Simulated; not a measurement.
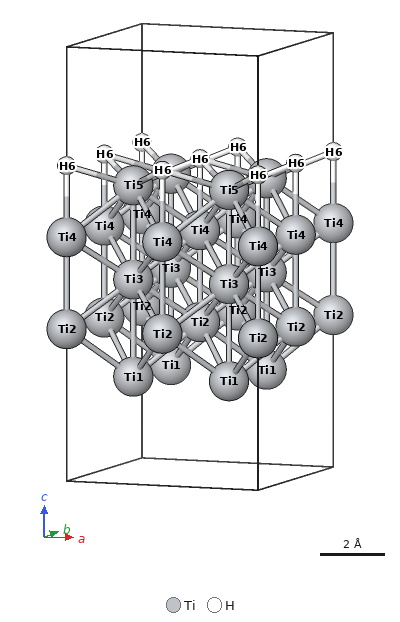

Fig. 1: The structure as given in the input (ball-and-stick view of the 2 × 2 repeat of the cell, with the vacuum cut short, seen slightly off an axis; atoms are numbered from 1 in the order of the input). An atom can appear more than once, as a periodic image.

Run report: Ti5H, single-point calculation

The run: single-point calculation of Ti5H (slab, 6 atoms in the cell). Method and program: DFT r2SCAN, scalar-relativistic, plane waves, PAW, no spin polarisation.

The structure derives from an entry of the Crystallography Open Database. It belongs to a series of runs on one base structure; here: H lifted by +0.30 A from its best place. Figures and captions count atoms from 1; the log counts them from 0 in places.

Input
```yaml
crystal:
  lattice:
    - [3.2517897414, 0.0, 0.0]
    - [0.0, 3.2517897414, 0.0]
    - [0.0, 0.0, 25.5035794827]
  atoms:
    - { symbol: Ti, position: [0.5, 0.5, 0.3332865493] }
    - { symbol: Ti, position: [0.0, 0.0, 0.3970381835] }
    - { symbol: Ti, position: [0.5, 0.5, 0.4546167401] }
    - { symbol: Ti, position: [0.0, 0.0, 0.5118512294] }
    - { symbol: Ti, position: [0.5, 0.5, 0.572182928] }
    - { symbol: H, position: [1.0, 1.0, 0.6010938542] }
basis:
  ecutwfc: 500
kpoints:
  mp_grid: { grid: [9, 9, 1] }
hamiltonian:
  xc: r2scan
scf:
  occupations: { method: gaussian, width: 0.1 }
output:
  forces: true
  stress: true
  eigenvalues: true
  write_density: true
  write_potential: true
  elf: true
  volumetric_format: npy
efield:
  axis: 3
  dipole_correction: true
  ramp_width: 0.04
```

Machine: 2 threads of AMD EPYC (Zen 5), 32 GiB of memory available, shared host.

Launched with:
```bash
dft run input.yaml --threads 2 --pin off --max-ram 5120MiB --backend cpu --events-out ev --progress --plain --runs-dir out
```

Output
```
Engine: dft, x86_64-unknown-linux-gnu
Pseudopotentials: kind: paw
Pseudopotential: Ti, paw, valence charge 12, recommended cutoff 500 eV (meta_gga), Ti.paw
Pseudopotential: H, paw, valence charge 1, recommended cutoff 500 eV (meta_gga), H.paw
Functional definition: r2SCAN
  parameter k0 = 0.174
  parameter k1 = 0.065
  parameter a1 = 4.9479
  exchange = r2scan_x(k0 = k0, k1 = k1, a1 = a1)
  correlation = r2scan_c
Crystal: 6 atoms, lattice volume = 269.678 Å³
Basis set: ecut = 500 eV, 6809 PW (Γ), exchange–correlation on 96×96×768 points (64 copies of the dense FFT grid, shifted against one another)
Bands: 37, of which v1, the nominal top of the filled ones, is band 31 counted from 1 (30 counted from 0)
Symmetry: 8 space group operations
Space group: P4mm (ITA 99), of the structure as read, at distance tolerance 6.5e-5 Å
k-points: 15 of 81
Non-local potential: Ti, projectors of the file, l = 0: 3, l = 1: 2, l = 2: 3, l = 3: 1
Non-local potential: H, projectors of the file, l = 0: 2, l = 1: 1
PAW form: soft (Blöchl's): semilocal exchange-correlation on the pseudo side does not see the compensation charge
PAW frozen core: Ti, regenerated for the run's functional (the file was generated under x = pbe(κ = 0.804, μ = 0.2195149727645171), c = pbe(β = 0.06672455060314922))
PAW one-centre angular grid: Ti, 590 points (default); XC on 160 Gauss nodes
PAW one-centre angular grid: H, 302 points (default); XC on 160 Gauss nodes
Initial density: superposition of atomic densities (neutral atoms: chi_scale 0, normalization atom), corrected by the library's trained network
Initial wavefunctions: pseudopotential atomic-orbital guess
Functional: x = r2scan, c = r2scan; τ floored in thin density (d = 2e-4 eV/Å³)
SCF iter   1: F=—  HF=-12535.551646 eV  |F-HF|=—  |Δ(HF+E_count)|=         —  Δρ=1.64e-2  dr2=4.50e0  dr2_τ=9.19e-2  ethr=1.77e-3  p=0.013 e·Å  D=8.66e-3 V/Å  ΔV_dip=-0.22 eV  dr2_dipole=5.50e-1  V_vac-E_F(+/−)=3.20/3.42 eV  ⟨swp⟩=8.8  Hψ=2641  notcnv=0
efield: sawtooth ramp at fractional position 0.9472 (placed from the atoms, in the widest stretch of the axis that holds none; the zero of the levels goes with the place), width 0.0400; the density the first Hamiltonian is built on has a dipole p = 0.013 e·Å; the dipole correction subtracts the counter field D = 8.66e-3 V/Å, which shifts the + side's vacuum level by -0.22 eV against the − side's; the planar-averaged density in the ramp window peaks in size at 1.1e-5 e/Å³
preconditioner: auto → LDOS  [metal: Δε(μ)=0.032 eV  Ē_g=2.719 eV  σ=0.100 eV  W_gap=0.18  n_scr=44 (ndim 8)  ℏωp=10.4 eV  f_vac=0.606  D(μ)=7.79/eV (n_scr^D=54)  β→1.0]
SCF iter   2: F=—  HF=-12535.632679 eV  |F-HF|=—  |Δ(HF+E_count)|=   8.10e-2  Δρ=1.24e-2  dr2=2.02e0  dr2_τ=5.97e-2  ethr=1.77e-3  p=-0.027 e·Å  D=-1.79e-2 V/Å  ΔV_dip=0.46 eV  dr2_dipole=1.38e-1  V_vac-E_F(+/−)=3.41/2.96 eV  ⟨swp⟩=3.9  Hψ=1289  notcnv=0  defer=10
SCF iter   3: F=—  HF=-12535.578077 eV  |F-HF|=—  |Δ(HF+E_count)|=   5.46e-2  Δρ=2.73e-3  dr2=9.22e-2  dr2_τ=1.10e-3  ethr=1.77e-3  p=-0.019 e·Å  D=-1.26e-2 V/Å  ΔV_dip=0.32 eV  dr2_dipole=2.24e-2  V_vac-E_F(+/−)=3.51/3.19 eV  ⟨swp⟩=2.1  Hψ=748  notcnv=0  defer=10
SCF iter   4: F=—  HF=-12535.578803 eV  |F-HF|=—  |Δ(HF+E_count)|=   7.26e-4  Δρ=1.12e-3  dr2=1.03e-2  dr2_τ=2.85e-4  ethr=1.51e-4  p=-0.027 e·Å  D=-1.83e-2 V/Å  ΔV_dip=0.47 eV  dr2_dipole=5.11e-4  V_vac-E_F(+/−)=3.63/3.17 eV  ⟨swp⟩=2.1  Hψ=770  notcnv=0  defer=9
SCF iter   5: F=—  HF=-12535.578450 eV  |F-HF|=—  |Δ(HF+E_count)|=   3.53e-4  Δρ=3.21e-4  dr2=1.23e-3  dr2_τ=1.93e-5  ethr=1.69e-5  p=-0.028 e·Å  D=-1.90e-2 V/Å  ΔV_dip=0.48 eV  dr2_dipole=1.65e-4  V_vac-E_F(+/−)=3.67/3.18 eV  ⟨swp⟩=2.0  Hψ=670  notcnv=0  defer=9
SCF iter   6: F=—  HF=-12535.578455 eV  |F-HF|=—  |Δ(HF+E_count)|=   5.57e-6  Δρ=1.61e-4  dr2=2.46e-4  dr2_τ=3.48e-6  ethr=2.01e-6  p=-0.028 e·Å  D=-1.87e-2 V/Å  ΔV_dip=0.48 eV  dr2_dipole=1.86e-5  V_vac-E_F(+/−)=3.67/3.20 eV  ⟨swp⟩=1.9  Hψ=637  notcnv=0  defer=9
SCF iter   7: F=—  HF=-12535.578453 eV  |F-HF|=—  |Δ(HF+E_count)|=   1.77e-6  Δρ=4.70e-5  dr2=1.33e-5  dr2_τ=2.04e-7  ethr=4.04e-7  p=-0.028 e·Å  D=-1.85e-2 V/Å  ΔV_dip=0.47 eV  dr2_dipole=7.66e-7  V_vac-E_F(+/−)=3.68/3.20 eV  ⟨swp⟩=2.0  Hψ=672  notcnv=0  defer=9
SCF iter   8: F=—  HF=-12535.578573 eV  |F-HF|=—  |Δ(HF+E_count)|=   1.19e-4  Δρ=2.02e-5  dr2=3.88e-6  dr2_τ=5.83e-8  ethr=2.18e-8  p=-0.027 e·Å  D=-1.84e-2 V/Å  ΔV_dip=0.47 eV  dr2_dipole=3.46e-9  V_vac-E_F(+/−)=3.68/3.21 eV  ⟨swp⟩=2.2  Hψ=744  notcnv=0  defer=9
SCF iter   9: F=—  HF=-12535.578573 eV  |F-HF|=—  |Δ(HF+E_count)|=   1.73e-7  Δρ=6.63e-6  dr2=2.45e-7  dr2_τ=4.42e-9  ethr=6.36e-9  p=-0.027 e·Å  D=-1.83e-2 V/Å  ΔV_dip=0.47 eV  dr2_dipole=4.57e-8  V_vac-E_F(+/−)=3.68/3.21 eV  ⟨swp⟩=2.1  Hψ=697  notcnv=0  defer=9
SCF iter  10: F=-12535.578573 eV  HF=-12535.578573 eV  |F-HF|=3.92e-8  |Δ(HF+E_count)|=   4.87e-8  Δρ=2.66e-6  dr2=5.43e-8  dr2_τ=1.22e-9  ethr=1.64e-10  p=-0.027 e·Å  D=-1.83e-2 V/Å  ΔV_dip=0.47 eV  dr2_dipole=1.96e-8  V_vac-E_F(+/−)=3.68/3.21 eV  ⟨swp⟩=16.5  Hψ=4340  notcnv=0
SCF 1 converged in 10 iterations: F = -12535.578573 eV  dr2 = 5.43e-8
  greatest PAW one-centre occupation: 1.001 electrons in one spin orbital (limit 2), on the Ti atom at site 4 (counted from 0), in its partial waves of l = 1
```

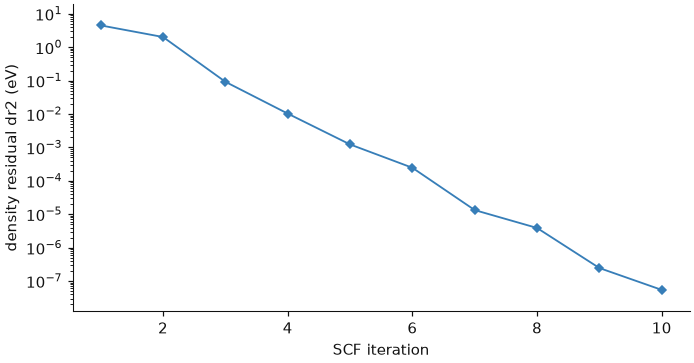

Fig. 2: Convergence of the self-consistent field: density residual dr2 against the SCF iteration. The residual falls at every step.

```
WARN: The output density's exchange-correlation potential varies sharply where the density is thin. Do not read a vacuum level from v_tot or v_xc, or from such a field of the output density. On a cell that repeats whose density bears no net charge and no dipole along the vacuum's axis use v_es (v_loc + v_h of the components); under efield.dipole_correction with no amplitude use v_es + v_field, which holds any external_charges[].barrier, or the levels of the report's work_function block, which leave it out; under a non-zero efield.amplitude the vacuum is tilted and has no level; on a cell that repeats and bears such a dipole with no correction it is tilted too, and efield.dipole_correction with no amplitude gives each side of its ramp a level where efield: is served; in a cell that repeats whose density bears a net charge (total_charge, or a fill off its count) it is curved and has none; of a slab under crystal.periodic whose density bears no net charge use v_es, which has a level on each side, short of where the two are joined; of another it falls or rises all the way out and has none; of a slab beside external_charges read slab_vacuum_level instead, which it has where they leave it neutral. The grid or the basis barely resolves most such structure, and the values can differ between equally converged runs; as a rule a tighter scf.convergence.dr2_threshold does not remove it. Where the density itself ripples (under the LDA too) a higher basis.ecutwfc lessens it. The files hold the spikes' plane waves up to the density's cutoff. Files: v_tot_of_output_density and the like, and their columns of v_z.tsv (output.write_potential); v_xc_of_output_density and the like, and their columns of v_comp_z.tsv (output.write_potential_components). Measured: with its Gaussian average of σ = 0.25 Å subtracted twice, the exchange-correlation potential is over 0.1 eV at 1079 of the grid points where the equally averaged density (valence and model cores) is under 1e-3 e/Å³, and 0.421 eV at the most among them, at an averaged density of 4.3e-9 e/Å³. The input density's (outcome.potential() and, of a run that writes arrays, v_tot and v_xc) is over 0.1 eV, so measured, at 1104 points of its own thin density, 0.991 eV at the most. See output.write_potential in the manual, Limitations
SCF converged after 10 iterations
Free energy (F): -12535.578573 eV
Harris-Foulkes:  -12535.578573 eV  (|F-HF|=3.92e-8)
Internal energy: -12535.529874 eV  (E = F + TS)
E sigma→0 (E₀):  -12535.554223 eV
Entropy (-TS):   -0.048699 eV (-8.117 meV/atom)
Fermi energy:    2.106884 eV
Dipole field:    D = -0.018097 V/Å  (p = -0.026971 e·Å, saw-weighted, corrected)
Work function:   Φ+ = 3.6764 eV   Φ− = 3.2148 eV
Levels:          The Fermi level and band energies are counted from a zero that moves with the ramp; work functions are not
--- Per-component energies (eV) ---
  E_band       = -1525.469445
  E_kinetic    = 1375.002382
  E_local      = -70442.847797  (includes V_loc(G=0)·N_el)
  E_nonlocal   = 42.140330
  E_hartree    = 34516.007882
  E_xc         = -470.921390
  E_vxc        = -673.396552  (∫ρ·V_xc dr)
  E_paw        = -5286.196701  (= ΣΔE_a)
  E_vpaw       = -904.624008  (= ΣTr[D̂ρ^β])
  E_aug_tail   = 0.000123  (compensation charges beyond the density's cutoff)
  E_vtau       = 46.539073  (kinetic-family band-sum trace: ∫τ·v_τ [+ j·A + Jᵃ·Aᵃ] dr)
  E_efield     = 0.000244  (sawtooth field / dipole correction)
  E_vefield    = -0.308657  (∫n·V_field dr)
  E_ewald      = 27732.552338
  E_core_change = -1.267286  (= ΣΔE_core)
  E_smearing   = -0.048699  (= −TS)
  E_closure    = -0.000000  (closes the sum)
  Σ components = -12535.578573   (vs F -12535.578573, Δ=0.00e0)
--- Forces (eV/Å), atoms counted from 1 ---
  atom   1  Ti     0.00000000     0.00000000     0.42558898
  atom   2  Ti     0.00000000     0.00000000    -0.66567351
  atom   3  Ti     0.00000000     0.00000000    -0.10678287
  atom   4  Ti     0.00000000     0.00000000     0.66674898
  atom   5  Ti    -0.00000000     0.00000000     0.49074846
  atom   6  H      0.00000000     0.00000000    -0.81080688
  max |Σ_I F_I| component: 1.77e-4 eV/Å
--- Stress (GPa, compression-positive) ---
       -1.123099       0.000000       0.000000
        0.000000      -1.123099       0.000000
       -0.000000       0.000000      -0.548673
  P = ⅓ Tr σ = -0.9316 GPa (-9.316 kbar)
--- Band table (eV; the first three rows and the last of 15) ---
  k-point 0: bands = ["-57.4356", "-57.4162", "-56.6265", "-56.4982", "-56.3435", "-32.7232", "-32.6247", "-32.6213", "-32.6213", "-32.5091", "-32.5091", "-31.9147", "-31.8701", "-31.8701", "-31.8609", "-31.6424", "-31.6424", "-31.5211", "-31.3552", "-31.3552", "-4.9840", "-3.4543", "-1.7642", "-0.3000", "-0.2594", "-0.0264", "0.5953", "1.8275", "1.9119", "2.3669", "2.9907", "2.9907", "3.0196", "3.2119", "3.2119", "3.4388", "3.4711"]
  k-point 1: bands = ["-57.4336", "-57.4145", "-56.6199", "-56.4963", "-56.3492", "-32.7245", "-32.6398", "-32.6273", "-32.6174", "-32.5266", "-32.5056", "-31.9429", "-31.9212", "-31.8568", "-31.8004", "-31.6636", "-31.6428", "-31.4963", "-31.3698", "-31.3695", "-4.8044", "-3.2571", "-1.6222", "-0.2016", "-0.1697", "0.0835", "0.6419", "1.7201", "1.9726", "2.3743", "2.6294", "2.8810", "3.0101", "3.0874", "3.1496", "3.2713", "3.2837"]
  k-point 2: bands = ["-57.4287", "-57.4100", "-56.6022", "-56.4906", "-56.3657", "-32.7287", "-32.6849", "-32.6356", "-32.6074", "-32.5699", "-32.4969", "-32.0104", "-31.9543", "-31.8191", "-31.7637", "-31.6790", "-31.6432", "-31.4618", "-31.4107", "-31.4002", "-4.3008", "-2.6970", "-1.2596", "-0.0755", "0.0483", "0.3113", "0.7714", "1.5732", "2.0792", "2.2361", "2.3300", "2.4016", "2.8637", "3.0852", "3.1109", "3.2262", "3.4567"]
  k-point 14: bands = ["-57.4085", "-57.3912", "-56.5518", "-56.4481", "-56.4110", "-32.7593", "-32.7585", "-32.6907", "-32.6405", "-32.6369", "-32.5876", "-32.0766", "-32.0714", "-31.8504", "-31.8035", "-31.7412", "-31.6713", "-31.6597", "-31.3724", "-31.3635", "-2.7772", "-0.2243", "0.1600", "0.8686", "1.1252", "1.2663", "1.2774", "1.3499", "1.3797", "1.9289", "1.9814", "2.0116", "2.0191", "3.3688", "3.4356", "3.9073", "3.9613"]
```

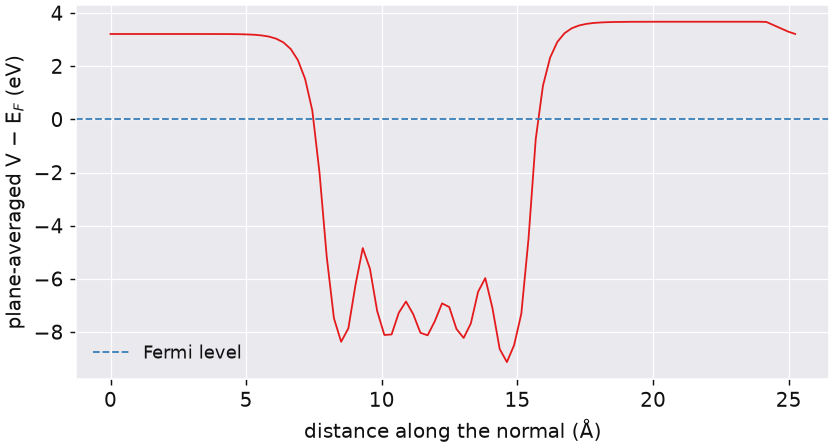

Fig. 3: Plane average of the electrostatic potential energy of an electron across the cell, from the Fermi level. The vacuum level lies 3.68 eV above the Fermi level on the upper side and 3.21 eV on the lower.

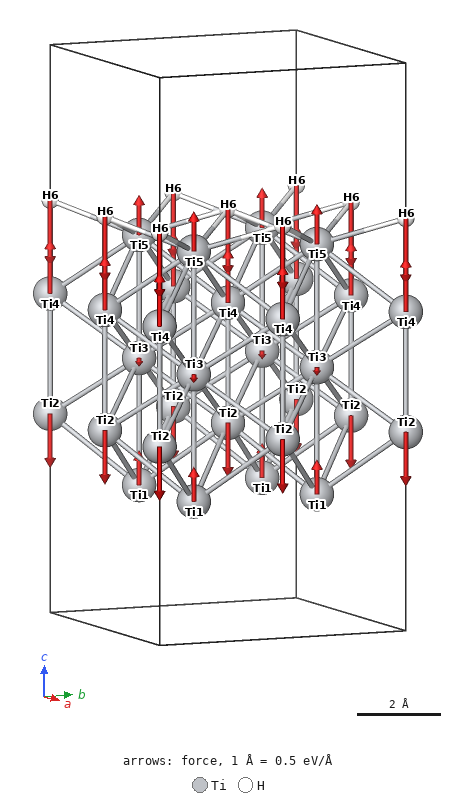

Fig. 4: Forces on the atoms as red arrows (ball-and-stick view of the 2 × 2 repeat of the cell, with the vacuum cut short, seen slightly off an axis; atoms are numbered from 1 in the order of the input). The largest act on H6 (0.81 eV/Å); Ti2, Ti4 (0.67 eV/Å); Ti5 (0.49 eV/Å); Ti1 (0.43 eV/Å). The geometry is not a stationary point of this energy.

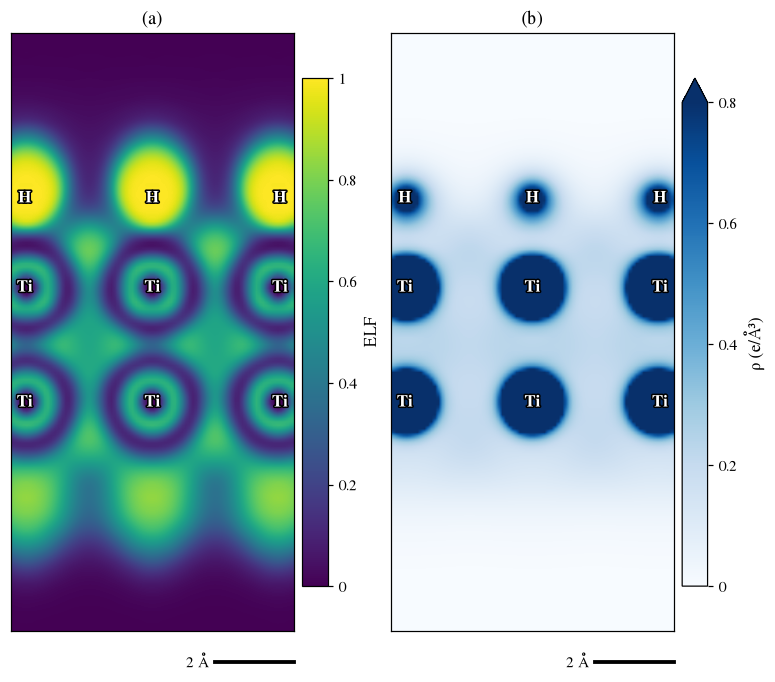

Fig. 5: (a) ELF; (b) valence charge density (pseudo) on the (100) plane of the calculation cell, a cut from vacuum to vacuum. The section cuts through Ti and H sites. Ti–H (2.28 Å): ρ is about 0.21 e/Å³ halfway; the ELF climbs to about 1 towards the hydrogen, as it does in any bond to H. Ti–Ti (2.93 Å): ρ at the midpoint is about 0.23 e/Å³; the ELF is about 0.30 at the midpoint (no shared electron pair). The density dies away to nearly zero in the vacuum. The strong features right at Ti lie inside the PAW spheres (semicore, d or f shells) and say nothing about bonding. Core electrons are frozen (PAW), so the fields are smoothed inside the atomic spheres.

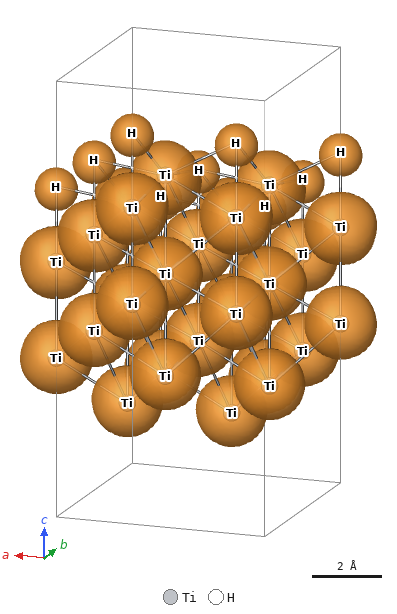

Fig. 6: Isosurface of the valence pseudo-density at 0.3 e/Å³ (orange), seen at an oblique angle. Sticks mark near contacts. At this value the density breaks into separate islands; it holds about 80 % of the electrons treated as valence (semicore included). It is pinched off along the Ti–H (2.28 Å), Ti–Ti (2.72 Å), Ti–H (2.41 Å) and Ti–Ti (2.77 Å) contacts. On the grid the lowest density along these lines, outside the cores, is 0.2 e/Å³ (Ti–H, 2.28 Å), 0.22 e/Å³ (Ti–Ti, 2.72 Å), 0.15 e/Å³ (Ti–H, 2.41 Å) and 0.21 e/Å³ (Ti–Ti, 2.77 Å).

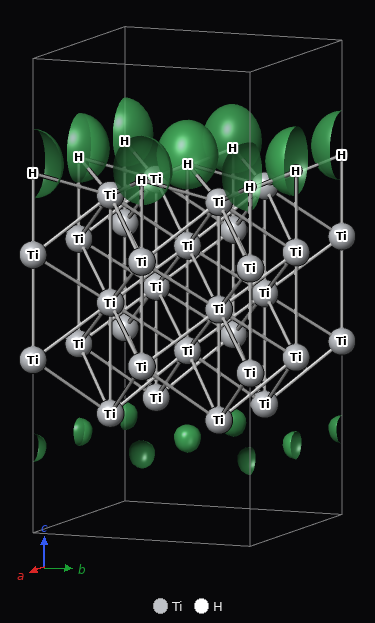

Fig. 7: Isosurface of the ELF at 0.8 (green), seen slightly off an axis. Core shells and regions of very low density are left out. Sticks mark near contacts. Values along the shortest contacts: Ti–H (2.28 Å): the ELF climbs to about 1 towards the hydrogen. Ti–Ti (2.72 Å): the ELF is about 0.15 at the midpoint (no shared electron pair).

Key numbers

| quantity | value |
| --- | --- |
| outcome | converged |
| electrons treated | 61 |
| free energy | −12535.5786 eV |
| work function, top face | 3.68 eV |
| work function, bottom face | 3.21 eV |
| Fermi energy | 2.107 eV |
| gap on the k-point mesh | none (metallic) |
| work function (upper face) | 3.68 eV |
| largest force (length of the vector) | 0.811 eV/Å |
| wall time | 7.4 s (CPU time 14 s) |
| peak memory | 0.94 GiB |

Warnings of the run: the exchange-correlation potential is rough where the density is thin.
